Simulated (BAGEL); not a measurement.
# HCN (hydrogen cyanide) at HF/6-31G(d) (density fitting with qzvpp-jkfit, spherical functions)

Aim: the vertical ionisation energy of HCN (hydrogen cyanide) at HF/6-31G* (density fitting with qzvpp-jkfit, spherical functions), from 2 runs. 

The calculation is run with BAGEL 1.2.2.

3 further runs of the same task are left out: 3 set aside as unsound or not needed.

**Measured values to compare with.**

NIST CCCBDB quotes, for the gas: vertical ionisation energy 13.61 eV; dipole moment 2.98 D.

How close the calculation comes is told below.

### 1 The molecule

HCN has 3 atoms, charge 0, and is taken as a singlet. SMILES: `C#N`. Geometry: relaxed at PBE0-D4/def2-TZVP.

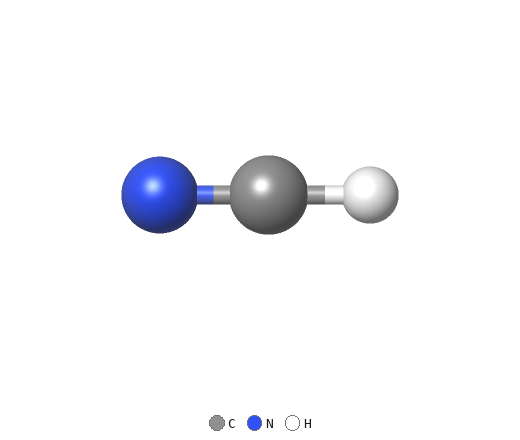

The structure, seen from a chosen angle (carbon grey, nitrogen blue, hydrogen white).

### 2 A single-point energy at HF/6-31G(d) (density fitting with qzvpp-jkfit, spherical functions)

job.json

```json
{ "bagel" : [

{
  "title" : "molecule",
  "basis" : "6-31gs.json",
  "df_basis" : "qzvpp-jkfit",
  "angstrom" : true,
  "geometry" : [
    { "atom" : "C", "xyz" : [      -0.005600,      -0.024400,      -0.005600 ] },
    { "atom" : "N", "xyz" : [       0.252000,       1.061000,       0.255200 ] },
    { "atom" : "H", "xyz" : [      -0.246400,      -1.036600,      -0.249500 ] }
  ]
},

{
  "title" : "hf"
},

{
  "title" : "print",
  "file" : "orbitals.molden",
  "orbitals" : true
}

]}
```

The basis set 6-31G* is read from a file made from the Basis Set Exchange's data (not shown).

The run is started by

```sh
$ BAGEL_NUM_THREADS=1 BAGEL job.json > job.out
```

What it wrote:

```text
* using 1 threads per process

  ===============================================================
  ===============================================================

  *** Geometry ***

  { "atom" : "C", "xyz" : [     -0.010582,     -0.046109,     -0.010582 ] },
  { "atom" : "N", "xyz" : [      0.476211,      2.004999,      0.482258 ] },
  { "atom" : "H", "xyz" : [     -0.465629,     -1.958890,     -0.471487 ] },

  Number of auxiliary basis functions:      170

  Since a DF basis is specified, we compute 2- and 3-index integrals:
    o Being stored without compression. Storage requirement is 0.001 GB

  Number of basis functions:       30
  Number of electrons      :       14

    * METHOD: MOLECULE                             0.02

  *** RHF ***

  === Nuclear Repulsion ===
    24.0441685740

      * DIIS with orbital gradients will be used.

  === RHF iteration (6-31gs.json) ===
      0        -92.73149483          0.04821915           0.00
      1        -92.77882462          0.04163403           0.00
      2        -92.87255801          0.00379565           0.00
      3        -92.87383648          0.00095761           0.00
      4        -92.87392641          0.00026191           0.00
      5        -92.87393665          0.00005249           0.00
      6        -92.87393686          0.00000619           0.00
      7        -92.87393687          0.00000170           0.00
      8        -92.87393687          0.00000032           0.00
      9        -92.87393687          0.00000005           0.00
     10        -92.87393687          0.00000001           0.00
     11        -92.87393687          0.00000000           0.00
    * SCF iteration converged.

    * Permanent dipole moment:
           (    0.285972,     1.203715,     0.289580) a.u.

    * METHOD: HF                                   0.04

    * METHOD: PRINT                                0.00

  ===============================================================
```

It took 0.22 s on 1 thread of Arm Neoverse V2, shared host.

### 3 The doublet cation

job.json

```json
{ "bagel": [

{
  "title": "molecule",
  "basis": "6-31gs.json",
  "df_basis": "qzvpp-jkfit",
  "angstrom": true,
  "geometry": [
    { "atom": "C", "xyz": [      -0.005600,      -0.024400,      -0.005600 ] },
    { "atom": "N", "xyz": [       0.252000,       1.061000,       0.255200 ] },
    { "atom": "H", "xyz": [      -0.246400,      -1.036600,      -0.249500 ] }
  ]
},

{ "title": "uhf", "charge": 1, "nopen": 1 },

{ "title": "print", "file": "orbitals.molden", "orbitals": true }

]}
```

The basis set 6-31G* is read from a file made from the Basis Set Exchange's data (not shown).

The run is started by

```sh
$ BAGEL_NUM_THREADS=1 BAGEL job.json > job.out
```

What it wrote:

```text
* using 1 threads per process

  ===============================================================
  ===============================================================

  *** Geometry ***

  { "atom" : "C", "xyz" : [     -0.010582,     -0.046109,     -0.010582 ] },
  { "atom" : "N", "xyz" : [      0.476211,      2.004999,      0.482258 ] },
  { "atom" : "H", "xyz" : [     -0.465629,     -1.958890,     -0.471487 ] },

  Number of auxiliary basis functions:      170

  Since a DF basis is specified, we compute 2- and 3-index integrals:
    o Being stored without compression. Storage requirement is 0.001 GB

  Number of basis functions:       30
  Number of electrons      :       14

    * METHOD: MOLECULE                             0.02

  *** Open-shell HF ***

  === Nuclear Repulsion ===
    24.0441685740

      * DIIS with orbital gradients will be used.

  === UHF iteration (6-31gs.json) ===
      0        -92.35779952          0.06139600           0.00
      1        -92.41458059          0.03083036           0.00
      2        -92.42539411          0.01836842           0.00
      3        -92.43143103          0.00188615           0.00
      4        -92.43156255          0.00043075           0.00
      5        -92.43157703          0.00021429           0.00
      6        -92.43158591          0.00011176           0.00
      7        -92.43159032          0.00007465           0.00
      8        -92.43159723          0.00000983           0.00
      9        -92.43159862          0.00000735           0.00
     10        -92.43159989          0.00000443           0.00
     11        -92.43160070          0.00000395           0.00
     12        -92.43160286          0.00000253           0.00
     13        -92.43160340          0.00000171           0.00
     14        -92.43160339          0.00000149           0.00
     15        -92.43160341          0.00000138           0.00
     16        -92.43160341          0.00000093           0.00
     17        -92.43160341          0.00000067           0.00
     18        -92.43160343          0.00000040           0.00
     19        -92.43160343          0.00000025           0.00
     20        -92.43160343          0.00000014           0.00
     21        -92.43160343          0.00000005           0.00
     22        -92.43160343          0.00000004           0.00
     23        -92.43160343          0.00000003           0.00
     24        -92.43160343          0.00000002           0.00
     25        -92.43160343          0.00000001           0.00
     26        -92.43160343          0.00000001           0.00
     27        -92.43160343          0.00000001           0.00
    * SCF iteration converged.

    * S^2 (UHF) is 0.7545

    * Permanent dipole moment:
           (    0.309871,     1.305855,     0.313711) a.u.

    * METHOD: UHF                                  0.10

    * METHOD: PRINT                                0.00

  ===============================================================
```

It took 0.28 s on 1 thread of Arm Neoverse V2, shared host.

### 4 Outcome

Level: HF/6-31G* (density fitting with qzvpp-jkfit, spherical functions).

| quantity | value |
| --- | --- |
| singlet HCN: total energy | -92.87394 Eh |
| singlet HCN: dipole moment | 3.23 D |
| singlet HCN: HOMO energy | -13.41 eV |
| singlet HCN: LUMO energy | 5.43 eV |
| singlet HCN: HOMO–LUMO gap | 18.83 eV |
| doublet cation: total energy | -92.43160 Eh |
| doublet cation: ⟨S²⟩ | 0.754 |
| vertical ionisation energy (to the doublet cation) | 12.037 eV |

The vertical ionisation energy comes to 12.04 eV (1161 kJ/mol). The negative HOMO energy of the first species, 13.41 eV, lies 1.37 eV above that difference. The measured vertical value is 13.61 eV (NIST CCCBDB): this level is 1.57 eV (12 %) too low. At HF/6-31G*: Experiment gives 2.98 D for the dipole moment (NIST CCCBDB), so the computed value is 0.25 D (8 %) too high.
